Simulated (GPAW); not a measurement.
Two runs on GeS (Pnma).

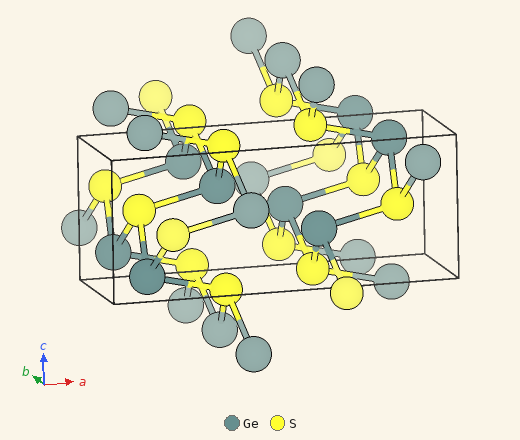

The structure (germanium teal, sulfur yellow). 1×2×1 cells are drawn. Some periodic images of atoms are drawn too.

```
Ge S
1.0
    10.48100    0.00000    0.00000
     0.00000    3.64600    0.00000
     0.00000    0.00000    4.29900
Ge S
4 4
Direct
  0.12210 0.25000 0.12770
  0.37790 0.75000 0.62770
  0.62210 0.25000 0.37230
  0.87790 0.75000 0.87230
  0.84950 0.25000 0.50230
  0.65050 0.75000 0.00230
  0.34950 0.25000 0.99770
  0.15050 0.75000 0.49770
```

The cell and positions come from the Crystallography Open Database and are kept as given unless a step says otherwise.

The first (GPAW, G0W0 on PBE, PAW, 2×4×4 mesh, 131 bands, screening to 50 eV, Godby-Needs plasmon pole) moved the gap on the mesh from 1.11 eV to 1.40 eV.

**Question.** What gap does the second give (GPAW, G0W0 with rALDA vertex on PBE, PAW, 2×4×4 mesh, 61 bands, screening to 30 eV, Godby-Needs plasmon pole)?

1.43 eV, that is +0.02 eV from the first. 

These stock PAW sets were not made for GW; the filled d or f shell of Ge lies in the frozen core, which bears on start and correction.

In the G0W0 with rALDA vertex run levels were corrected at 1 k point alone, so a gap called «on the mesh» is the least over those, and an edge elsewhere would be missed.

Wall times in the study that this comes from, which may hold more runs than are used here (GPAW, PBE, GeS, 8 atoms, k-mesh 2×4×4, cutoff 450 eV), all on 4 MPI ranks of Arm Neoverse V1, shared host:

| run | bands | screening cutoff | frequencies | wall time |
| --- | --- | --- | --- | --- |
| states at fixed density | 141 | – | – | 97 s |
| GW | 131 | 50 eV | plasmon pole | 9.4 min |
| GW | 61 | 30 eV | plasmon pole | 2.5 min |

Each time is that of one step. Some steps read the files of earlier runs, which need not all be listed here.

[Paths, hosts, dates, memory and timing lines, banners, echoed tables and standing remarks are left out of the program output.]

[Logs are printed without paths, hosts, clocks, repeated set-up lines and the standing remarks that a program may print on its own settings, such as how far it seeks lower states.]

[Runs of the session that timed out or met a known fault of the program may be left out.]

[Hosts, paths, dates, database ids (printed as entryN), source tags and the programs' standing remarks are cut or masked in the printed files.]
